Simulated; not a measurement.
# Which axis? Three views of CaIrO₃

CaIrO₃ (space group Cmcm, No. 63), with a = 3.173 Å, b = 9.676 Å and c = 7.247 Å. The picture shows the structure after relaxing cell and atoms with PBEsol.

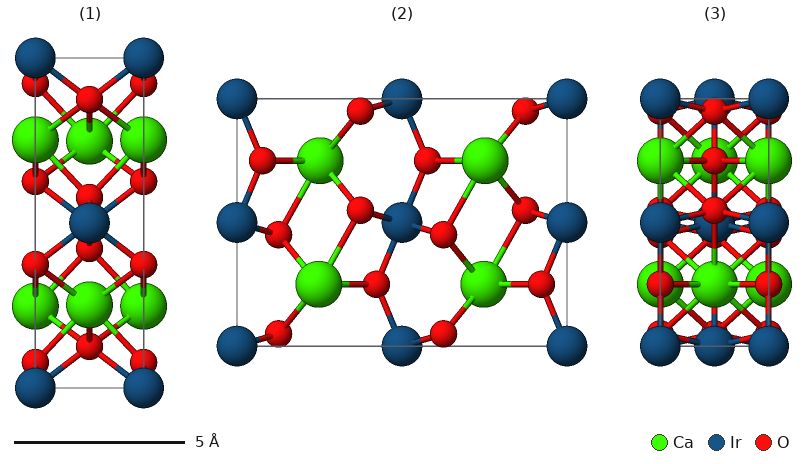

## Exercises

1. Panel (1) looks down which axis?
2. Panel (2) looks down which axis?
3. Panel (3) looks down which axis?

## Answers

1. Down c: its outline is spanned by a and b (3.17 by 9.68 Å), which the scale bar confirms.
2. Down a: its outline is spanned by b and c (9.68 by 7.25 Å), which the scale bar confirms.
3. Down b: its outline is spanned by a and c (3.17 by 7.25 Å), which the scale bar confirms.

Atoms that lie behind one another merge in such a view: the 39 balls drawn show at 25 places down a, 27 places down b and 23 places down c.

Measured cost: 3.3 min on 8 threads of Arm Neoverse N1, shared host (cell relaxation, PBEsol, spin-polarised, CaIrO3, 10 atoms, k-mesh 10×10×4, cutoff 420 eV).
